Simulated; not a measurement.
# Be on the Al site in AlP: how the atoms around it move

Be on the Al site in AlP, a crystal with space group F4̄3m: charge state +1, in a supercell of 54 atoms. The atoms were relaxed with r²SCAN.

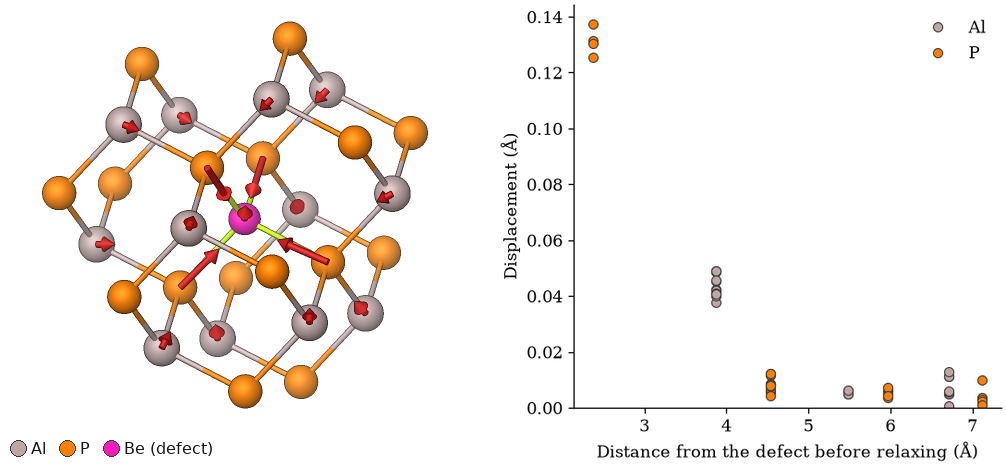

Left: the surroundings of the defect before relaxing, with arrows 11 times as long as the displacements. Right: how far each other atom moves.

The nearest neighbours of the Be atom are four P. Their distance from it shrinks from 2.37 to 2.24 Å on average. They don't all do so alike: afterwards they lie between 2.19 and 2.28 Å away. The largest displacement of another atom is 0.14 Å; beyond 5.8 Å, half the shortest distance between a defect and its periodic image, no atom moves by more than 0.02 Å.

Measured cost: 6.2 min on 4 threads of Arm Neoverse V1, shared host (relaxation of atoms, r2SCAN, BeAl26P27, 54 atoms, charge +1, k-mesh 2×2×2, cutoff 500 eV).
